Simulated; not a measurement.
# Relaxation around Br on the O site in MgO

Br on the O site in MgO, a crystal with space group Fm3̄m: neutral, in a supercell of 54 atoms whose total spin moment was set to 1 μB. The atoms were relaxed with r²SCAN.

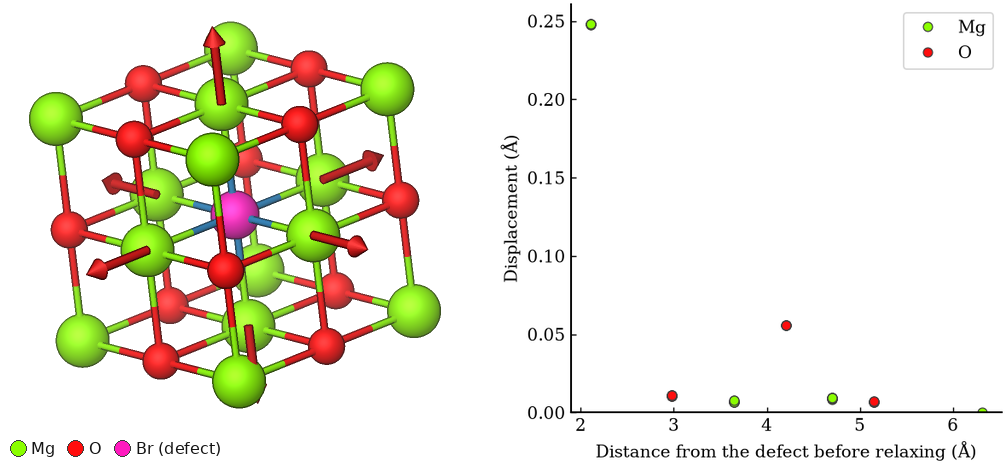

Left: the surroundings of the defect before relaxing, with arrows 6 times as long as the displacements. Right: how far each other atom moves.

The nearest neighbours of the Br atom are six Mg. Their distance from it grows from 2.10 to 2.35 Å on average. The largest displacement of another atom is 0.25 Å; beyond 4.5 Å, half the shortest distance between a defect and its periodic image, no atom moves by more than 0.01 Å.

The run (relaxation of atoms, r2SCAN, spin-polarised, Mg27BrO26, 54 atoms, k-mesh 1×1×1, cutoff 500 eV) took 2.5 min on 4 threads of Arm Neoverse V1, shared host.
